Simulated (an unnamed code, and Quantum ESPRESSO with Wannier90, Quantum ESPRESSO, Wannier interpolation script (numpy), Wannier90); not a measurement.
## VS2: Hall conductivities by two programs

The same cell of VS2 goes through two programs. Which numbers are robust?

Program: unnamed code, and Quantum ESPRESSO with Wannier90. Level of theory: PBE, plane waves, spinors with spin–orbit coupling; Wannier interpolation. Results are calculated unless marked as measured.

### 1. Set-up

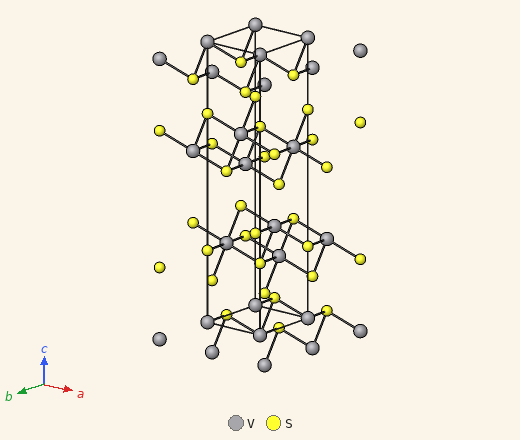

The cell as given, from a free direction (vanadium grey, sulfur yellow). 2×2×1 cells are drawn. This picture shows the conventional cell, with its axes. Bonds to atoms that aren't drawn are left out. Some periodic images of atoms are drawn too.

Coordinates:

```cif
data_structure
_symmetry_space_group_name_H-M 'P 1'
_symmetry_Int_Tables_number 1
_cell_length_a 6.4247
_cell_length_b 6.4247
_cell_length_c 6.4247
_cell_angle_alpha 29.473
_cell_angle_beta 29.473
_cell_angle_gamma 29.473
_cell_volume 56.82
loop_
_atom_site_label
_atom_site_type_symbol
_atom_site_fract_x
_atom_site_fract_y
_atom_site_fract_z
_atom_site_occupancy
V1 V 0.00000 0.00000 0.00000 1
S2 S 0.74391 0.74391 0.74391 1
S3 S 0.25609 0.25609 0.25609 1
```

The cell is taken from the Materials Project. The cell comes from a database of computed structures and need not be a phase that has been made.

### 2. The state with spin–orbit coupling, the unnamed code

Anomalous and spin Hall currents need spin–orbit coupling here, so the states are spinors from the start. The run fixes the density and the energy scale for the windows of the Wannier step. With the coupling on, the direction of the moments lowers the symmetry and decides which components may be finite. A path through the zone is solved too, as a test for the model.

Starting order: parallel moments, majority spin along (0.00, 0.00, 1.00).

File input.yaml:

```yaml
crystal:
  lattice:
    - [1.6342749416, 0.9435490774, 6.1413421183]
    - [-1.6342749416, 0.9435490774, 6.1413421183]
    - [0.0, -1.8870981549, 6.1413421183]
  atoms:
    - { symbol: V, position: [0.0, 0.0, 0.0], spin: 2.0, spin_axis: [0.0, 0.0, 1.0] }
    - { symbol: S, position: [0.74390663, 0.74390663, 0.74390663] }
    - { symbol: S, position: [0.25609337, 0.25609337, 0.25609337] }
kpoints:
  mp_grid: { grid: [8, 8, 8] }
  band_path:
    path:
      - [0.0, 0.0, 0.0]
      - [0.5, 0.5, 0.5]
      - [0.8175967246, 0.1824032754, 0.5]
      - [0.5, -0.1824032754, 0.1824032754]
      - [0.5, 0.0, 0.0]
      - [0.0, 0.0, 0.0]
    npoints: 15
scf:
  occupations: { method: fermi_dirac, width: 0.05 }
  n_extra_bands: 13
  max_iter: 120
hamiltonian:
  xc: pbe
  pseudopotentials: { kind: nc_fr }
magnetization:
  noncollinear: true
  spin_orbit: true
basis:
  ecutwfc: 910.0
output:
  write_bands: true
  eigenvalues: true
checkpoint:
  write: ck
```

The run is started by

```bash
$ dft run input.yaml --threads 4 --pin off --max-ram 9216MiB --backend cpu --events-out ev --progress --plain --runs-dir out
```

Numbers of over 12 decimals in the logs are rounded to 6 here.

The program printed:

```text
Warning: basis.ecutwfc = 910 eV is below the records' recommended 1142.878222 eV, and the density's cutoff is lower with it unless basis.ecutrho_ratio is high enough to keep the records' density cutoff: compare with a run at a higher cutoff
[...]
k-point 0: bands = [... 21 lower, 7.2276, 7.6321, 7.9496, 8.0267, 8.0400, 8.1038, 8.1042, 8.1172, ... 9 higher]
  k-point 1: bands = [... 21 lower, 7.1011, 7.1235, 7.1843, 7.4739, 8.2261, 8.2943, 8.4370, 8.8422, ... 9 higher]
  k-point 2: bands = [... 21 lower, 6.5690, 6.6782, 6.6965, 7.2072, 7.9726, 8.5687, 8.6028, 9.1861, ... 9 higher]
  k-point 64: bands = [... 21 lower, 7.2333, 7.8793, 7.9579, 7.9684, 8.0468, 8.0992, 8.1092, 8.1852, ... 9 higher]
[key lines of the parts left out:]
SCF converged after 18 iterations
Magnetization: |M| = 0.7241 μB,  M = (+0.0000, -0.0000, +0.7241) μB
Free energy (F): -2611.377491 eV
Fermi energy:    7.901681 eV
```

It took 67 s on 4 threads of Arm Neoverse V1, shared host; peak memory 1 GiB; 4.4 min of CPU time.

Numbers from this step:

| Property | Result |
| --- | --- |
| Fermi energy | 7.902 eV |
| magnetization | 0.7241 μB |

The largest moment ends at 0.69 μB, far under the largest typed one.

The cutoff lies under the one recommended for these potentials, to save time; total energies need not be converged at it.

### 3. Wannier functions

Hall sums need up to millions of k-points, far too many to solve directly. Wannier functions carry the Hamiltonian from a coarse mesh to any point. States in the frozen window are kept exactly on the mesh, and the wide outer window gives the s and p orbitals states to project on.

Trial orbitals: V 4s, V 3d, S 3s and S 3p (28 spinor functions). The windows are counted from the Fermi energy of the run before: outer to 13.2 eV above it, frozen to 3.0 eV.

input.yaml, the sections that differ from step 2:

```yaml
kpoints:
  mp_grid: { grid: [8, 8, 8] }
checkpoint:
  read: ck
  post_process_only: true
output:
  wannier:
    kmesh: [5, 5, 5]
    projections:
      - { species: V, l: s, shell: 4 }
      - { species: V, l: d, shell: 3 }
      - { species: S, l: s, shell: 3 }
      - { species: S, l: p, shell: 3 }
    seedname: w
    disentanglement: { window: [-6.62, 21.05], frozen_window: [-6.62, 10.9] }
# crystal, scf, hamiltonian, magnetization, basis: as in step 2
```

The program printed:

```text
[...]
Crystal: 3 atoms, lattice volume = 56.820 Å³
Basis set: ecut = 910 eV, 3517 PW (Γ), FFT grids on a1−a3, a2−a3, a3
Bands: 38, of which v1, the nominal top of the filled ones, is band 25 counted from 1 (24 counted from 0)
Symmetry: 6 space group operations + 6 with time reversal
[...]
k-points: 65 of 512 (time reversal used)
[...]
--- Band table (eV; the first three rows and the last of 65) ---
  k-point 0: bands = [... 21 lower, 7.2276, 7.6321, 7.9496, 8.0267, 8.0400, 8.1038, 8.1042, 8.1172, ... 9 higher]
  k-point 1: bands = [... 21 lower, 7.1011, 7.1235, 7.1843, 7.4739, 8.2261, 8.2943, 8.4370, 8.8422, ... 9 higher]
  k-point 2: bands = [... 21 lower, 6.5690, 6.6782, 6.6965, 7.2072, 7.9726, 8.5687, 8.6028, 9.1861, ... 9 higher]
  k-point 64: bands = [... 21 lower, 7.2333, 7.8793, 7.9579, 7.9684, 8.0468, 8.0992, 8.1092, 8.1852, ... 9 higher]
[key lines of the parts left out:]
Magnetization: |M| = 0.7241 μB,  M = (+0.0000, -0.0000, +0.7241) μB
Free energy (F): -2611.377491 eV
Fermi energy:    7.901681 eV
```

Wall time 55 s (4 threads); peak memory 1.2 GiB; 3.5 min of CPU time.

The run warns that some states missed the solver's threshold; the test on the path below shows whether that reached the model.

The run wrote the overlaps, projections and energies for the next step.

### 4. Sums over the zone

The Berry curvature peaks sharply where spin–orbit coupling splits states near the Fermi energy, so the sum is repeated on finer meshes, and a temperature smooths the occupation step.

A script picks the subspace from the projections, lowers the spread by a short descent, and takes spin and orbital operators from the orthonormalised projections. Pairs of states closer than 0.02 eV are damped in the spin and orbital sums (the key broadening serves the optics alone). Meshes are rounded to multiples of the Wannier mesh, and the results are averaged over the point group, which imposes its zeros and equalities. The tops of the windows are set anew from the energies on the Wannier mesh. Vectors are given as (σ_yz, σ_zx, σ_xy). The axis is that of the majority spin, which the programs print as a positive magnetization (up less down electrons); the magnetic moment of electrons points against their spin, so papers that count along it give the other sign.

File berry.in:

```
seed = w
model = projections
fermi_energy = 7.90168
temperature = 300
threads = 4
electrons = 17
moments = 0.000 0.000 0.686  -0.000 -0.000 -0.017  0.000 -0.000 -0.017
meshes = 30 30 30  60 60 60  90 90 90
reduce_mesh = true
outer_window = -6.62 20.63
frozen_window = -6.62 10.90
subspace_iterations = 15
spread_steps = 150
start = atomic
broadening = 0.05
plane = -0.5 -0.0 -0.5  1 0 0  0 0 1
plane_points = 61
node_window = 0.2
node_mesh = 14
tight_binding_limit = true
bands_file = bands.tsv
path = 0 0 0  0.5 0.5 0.5  0.81759672 0.18240328 0.5  0.5 -0.18240328 0.18240328  0.5 -0 0  0 0 0
check_window = 1.5
```

The run is started by

```bash
$ python berry.py berry.in
```

The program printed:

```text
Wannier interpolation of Berry-phase quantities

 bands 54, functions 28, k-points 125 (5 5 5), neighbours 8
 states in the outer window: 36 to 45; frozen: 22 to 25
 subspace: Omega_I = 31.3695 A^2 after 15 iterations; least singular value of the projections 2.40e-01; spread descent 150 steps; share on the trial orbitals 0.9855
 total spread 37.1494 A^2
   n      centre (A)                     spread (A^2)
   1    0.0000    0.0000    0.0000     4.0702
   2    0.0000    0.0000    0.0000     4.3241
   3    0.0000    0.0000    0.0000     0.8997
   4    0.0000    0.0000    0.0000     0.9871
   5    0.0000    0.0000    0.0000     0.8870
   6    0.0000    0.0000    0.0000     0.9276
[...]
sums are averaged over 12 operations of the point group (6 with time reversal)
 Fermi level of the model for 17 electrons at 300 K: 7.8638 eV (-38 meV from the typed one)

 bands on the path within 1.5 eV of the Fermi level: miss against the run's own, r.m.s. 9.6 meV, largest 48 meV (1168 levels)
 model ready after 22 s

 anomalous Hall conductivity at the Fermi level (S/cm)
   mesh            T = 0: yz          zx          xy    |  T: yz          zx          xy       seconds   points summed
   30   30   30          0.0         0.0       -45.4  |         0.0         0.0       -77.8      10.6     27000
   60   60   60          0.0         0.0       -98.7  |         0.0         0.0      -108.3       9.5     23625
   90   90   90          0.0         0.0       -85.8  |         0.0         0.0      -103.7      28.3     72500
 mesh 30 30 30: spin Hall z:xy x:yz y:zx      18.4     -49.4      -1.0; orbital    -771.4     -23.7    2103.3; Nernst   0.000   0.000   1.241
 mesh 60 60 60: spin Hall z:xy x:yz y:zx       9.1     -40.4      -1.2; orbital    -774.6     -23.8    2124.8; Nernst   0.000   0.000   1.319
 mesh 90 90 90: spin Hall z:xy x:yz y:zx      10.1     -38.6      -1.2; orbital    -773.1     -23.9    2118.5; Nernst   0.000   0.000   1.509
 without the off-diagonal position elements, mesh 60 60 60, at T:         0.0         0.0      -107.5
 largest part removed by the averaging on the shifted mesh 30 30 30 (noise of model and mesh): ahc 3, shc 14, ohc 24

 at the Fermi level, T = 300 K: states below 17.000, density of states 1.295 /eV a cell
 anomalous Nernst conductivity yz zx xy (A/(m K)):     0.000     0.000     1.509
 plasma energies xx yy zz (eV):    2.916    2.916    0.652
 spin moment of the model (muB):    0.000    0.000    0.725
 orbital moment about the atoms (muB):   0.0000   0.0000  -0.0116
 spin Hall conductivity ((hbar/e) S/cm); rows current, columns field
   x        -3.8        0.0        0.0
             0.0        3.8      -38.6
             0.0        1.2        0.0
   y         0.0        3.8       38.6
             3.8        0.0        0.0
            -1.2        0.0        0.0
   z         0.0       10.1        0.0
           -10.1        0.0        0.0
             0.0        0.0        0.0
 orbital (atom-centred) Hall conductivity ((hbar/e) S/cm); rows current, columns field
   x        -3.7        0.0        0.0
             0.0        3.7      -23.9
             0.0    -2118.5        0.0
   y         0.0        3.7       23.9
             3.7        0.0        0.0
          2118.5        0.0        0.0
   z         0.0     -773.1        0.0
           773.1        0.0        0.0
             0.0        0.0        0.0
[...]
curvature map on 61 x 61 points: largest |Omega| x y z (A^2)        1.0        1.0       14.5

 touching points of neighbouring bands within 0.2 eV: 3 found (3 s; the search isn't exhaustive)
    k (fractional)              lower band  E-EF (eV)  Chern number
   0.2302   0.2302   0.2302       16       0.131       -1
   0.2386   0.2386   0.2386       17       0.142       +1
  -0.2386  -0.2386  -0.2386       17       0.142       -1

 done after 84 s
```

Elapsed: 84 s, on 4 threads; peak memory 0.43 GiB.

Counting electrons on the dense mesh moves the Fermi energy by -38 meV from the typed one; the mesh and smearing of the self-consistent run and the miss of the model all enter. All sums of the script use the moved value.

The model follows the run's bands within 1.5 eV of the Fermi energy to 9.6 meV r.m.s. and 48 meV at worst, inside the 50 and 400 meV that were set as limits.

On the meshes from coarse to fine the Hall conductivity along the spin axis at 300 K reads -78, -108 and -104 S/cm. The last step changes it by about 4 %.

On the meshes from coarse to fine the spin Hall component z:xy at 300 K reads 18, 9 and 10 (hbar/e) S/cm. The value is small, and the last step changes it by about 1.

T = 300 K, mesh [90, 90, 90]. Table of anomalous Hall conductivity, xy by shift of the Fermi energy, zero at the neutral filling:

| shift of the Fermi energy (eV) | anomalous Hall conductivity, xy (S/cm) |
| --- | --- |
| -1.4 | -22.3 |
| -1.2 | -25.7 |
| -1.0 | -110 |
| -0.8 | 23.8 |
| -0.6 | 73.8 |
| -0.4 | 82.6 |
| -0.2 | 71 |
| 0.0 | -104 |
| 0.2 | -190 |
| 0.4 | -60.6 |
| 0.6 | 507 |
| 0.8 | 35.3 |
| 1.0 | -79.1 |
| 1.2 | -14.1 |
| 1.4 | -609 |

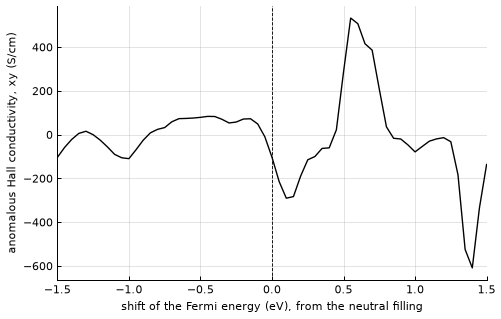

Anomalous Hall conductivity, xy against shift of the Fermi energy.

T = 300 K, mesh [90, 90, 90]. The spin Hall conductivity, z:xy by shift of the Fermi energy, zero at the neutral filling:

| shift of the Fermi energy (eV) | spin Hall conductivity, z:xy ((hbar/e) S/cm) |
| --- | --- |
| -1.4 | 27.9 |
| -1.2 | 56.5 |
| -1.0 | 41.3 |
| -0.8 | 49.9 |
| -0.6 | 24.6 |
| -0.4 | 31.2 |
| -0.2 | 40.6 |
| 0.0 | 10.1 |
| 0.2 | 83.9 |
| 0.4 | 160 |
| 0.6 | -96.2 |
| 0.8 | 5.5 |
| 1.0 | -30.5 |
| 1.2 | -13.8 |
| 1.4 | -287 |

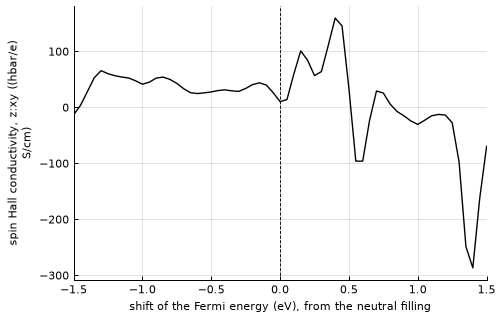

Spin Hall conductivity, z:xy, plotted against shift of the Fermi energy.

### 5. SCF on spinors, Quantum ESPRESSO

The second program starts from the same cell and the same pattern of moments (typed as fractions of the valence charge, somewhat larger).

Starting order: parallel moments, majority spin along (0.00, 0.00, 1.00).

File scf.in:

```
&control
  calculation = 'scf', prefix = 'w', outdir = './tmp', pseudo_dir = './pseudo'
/
&system
  ibrav = 0, nat = 3, ntyp = 2
  ecutwfc = 71
  occupations = 'smearing', smearing = 'fd', degauss = 0.003675
  nbnd = 39
  noncolin = .true., lspinorb = .true.
  starting_magnetization(1) = 0.231, angle1(1) = 0.0000, angle2(1) = 0.0000
/
&electrons
  conv_thr = 1e-09, mixing_beta = 0.4, mixing_mode = 'plain', electron_maxstep = 100
/
CELL_PARAMETERS angstrom
 1.63427494 0.94354908 6.14134212
 -1.63427494 0.94354908 6.14134212
 0.00000000 -1.88709815 6.14134212
ATOMIC_SPECIES
 V 1.0 V.upf
 S 1.0 S.upf
ATOMIC_POSITIONS crystal
 V 0.00000000 0.00000000 0.00000000
 S 0.74390663 0.74390663 0.74390663
 S 0.25609337 0.25609337 0.25609337
K_POINTS automatic
 8 8 8 0 0 0
```

The run is started by

```bash
$ OMP_NUM_THREADS=1 mpirun -n 4 pw.x -nk 4 -in scf.in > scf.out
```

The program printed:

```text
[excerpt: banner, timings and solver notes left out]
Program PWSCF v.7.5 starts
     bravais-lattice index     =            0
     lattice parameter (alat)  =      12.1410  a.u.
     unit-cell volume          =     383.4430 (a.u.)^3
     number of atoms/cell      =            3
     number of atomic types    =            2
     number of electrons       =        25.00
     number of Kohn-Sham states=           39
[...]
Called by *egterg:
     Called by h_psi:
     General routines
     Parallel routines
=------------------------------------------------------------------------------=
   JOB DONE.
=------------------------------------------------------------------------------=
=------------------------------------------------------------------------------=
   JOB DONE.
=------------------------------------------------------------------------------=
[key lines of the parts left out:]
total magnetization       =     0.00     0.00     0.72 Bohr mag/cell
!    total energy              =    -191.93474727 Ry
the Fermi energy is     7.9008 ev
convergence has been achieved in  15 iterations
```

This step gave:

```
Fermi energy           : 7.901 eV
magnetization          : 0, 0, 0.72 μB
absolute magnetization : 1 μB
```

The largest moment ends at 0.69 μB, far under the largest typed one.

### 6. Non-self-consistent run

This interface needs every point of a uniform mesh, without symmetry, and many empty states for the outer window.

File nscf.in:

```
&control
  calculation = 'nscf', prefix = 'w', outdir = './tmp', pseudo_dir = './pseudo', verbosity = 'low'
/
&system
  ibrav = 0, nat = 3, ntyp = 2
  ecutwfc = 71
  occupations = 'smearing', smearing = 'fd', degauss = 0.003675
  nbnd = 52
  noncolin = .true., lspinorb = .true.
  starting_magnetization(1) = 0.231, angle1(1) = 0.0000, angle2(1) = 0.0000
  nosym = .true., noinv = .true.
/
&electrons
  conv_thr = 1e-09, mixing_beta = 0.4, mixing_mode = 'plain', electron_maxstep = 100, diago_full_acc = .true.
/
CELL_PARAMETERS angstrom
 1.63427494 0.94354908 6.14134212
 -1.63427494 0.94354908 6.14134212
 0.00000000 -1.88709815 6.14134212
ATOMIC_SPECIES
 V 1.0 V.upf
 S 1.0 S.upf
ATOMIC_POSITIONS crystal
 V 0.00000000 0.00000000 0.00000000
 S 0.74390663 0.74390663 0.74390663
 S 0.25609337 0.25609337 0.25609337
K_POINTS crystal
125
 0.0000000000 0.0000000000 0.0000000000 0.00800000
 0.0000000000 0.0000000000 0.2000000000 0.00800000
 0.0000000000 0.0000000000 0.4000000000 0.00800000
 ... (the rest of the uniform mesh)
```

The run is started by

```bash
$ OMP_NUM_THREADS=1 mpirun -n 4 pw.x -nk 4 -in nscf.in > nscf.out
```

The program printed:

```text
[excerpt: banner, timings and solver notes left out]
[banner, memory and clock lines left out]
     bravais-lattice index     =            0
     lattice parameter (alat)  =      12.1410  a.u.
     unit-cell volume          =     383.4430 (a.u.)^3
     number of atoms/cell      =            3
     number of atomic types    =            2
     number of electrons       =        25.00
     number of Kohn-Sham states=           52
     kinetic-energy cutoff     =      71.0000  Ry
     charge density cutoff     =     284.0000  Ry
[...]
./tmp/w.save/charge-density
     Starting wfcs are   36 randomized atomic wfcs +   16 random wfcs
     Band Structure Calculation
     c_bands:  1 eigenvalues not converged
     c_bands:  1 eigenvalues not converged
     End of band structure calculation
     Number of k-points >= 100: set verbosity='high' to print the bands.
     the Fermi energy is     7.8390 ev
     (compare with:     7.9008 eV, computed in scf)
     XML data file, pseudopotentials, collected wavefunctions
```

### 7. Overlaps, projections and spin matrices

Overlaps between neighbouring points give spreads and the position operator; the spin matrices serve the spin current.

File pw2wan.in:

```
&inputpp
  outdir = './tmp', prefix = 'w', seedname = 'w'
  write_mmn = .true., write_amn = .true., write_spn = .true., spn_formatted = .true.
/
```

The run is started by

```bash
$ OMP_NUM_THREADS=1 mpirun -n 4 pw2wannier90.x -in pw2wan.in > pw2wannier90.out
```

The program printed:

```text
[excerpt: banner, timings and solver notes left out]
[banner, memory and clock lines left out]
     Reading nscf_save data
     ./tmp/w.save/
     IMPORTANT: XC functional enforced from input :
     Exchange-correlation= PBE
                           (   1   4   3   4   0   0   0)
     Any further DFT definition will be discarded
     Please, verify this is what you really want
     Reading collected, re-writing distributed wavefunctions
      Spin CASE ( non-collinear )
  Wannier mode is: standalone
  -----------------
  *** Reading nnkp
  -----------------
[...]
0.000000    0.000000    0.000000  2  1  1    1.000000
[... cut ...]
  *** Compute  A projections
  Number of local k points =      125
  AMN calculated
  ---------------
  *** Compute  M
  ---------------
  Number of local k points =      125
  MMN calculated
  ------------------
  *** Compute  Spin
  ------------------
  Number of local k points =      125
  SPIN calculated
  *** Orbital terms are not computed
  *** SHC terms are not computed
  ----------------
  *** Write bands
  ----------------
  *** Plot info is not printed
  *** Parity info is not printed
  ------------
  *** Stop pp
  ------------
     Internal routines:
     Internal routines:
```

(Part 1 of 2 ends here.)

[Logs and program files are shortened in this print: banners, set-up blocks, solver, clock and traceback lines can be left out without a mark of their own.]

[Logs are printed without paths, hosts, clocks, repeated set-up lines and the standing remarks that a program may print on its own settings, such as how far it seeks lower states.]

[Hosts, paths, dates, database ids (printed as entryN), source tags and the programs' standing remarks are cut or masked in the printed files.]

[Where a cell is said to come from a database of computed structures, the database is the Materials Project.]

[Lattice constants of own cells that a recipe calls measured were typed without a cited source.]
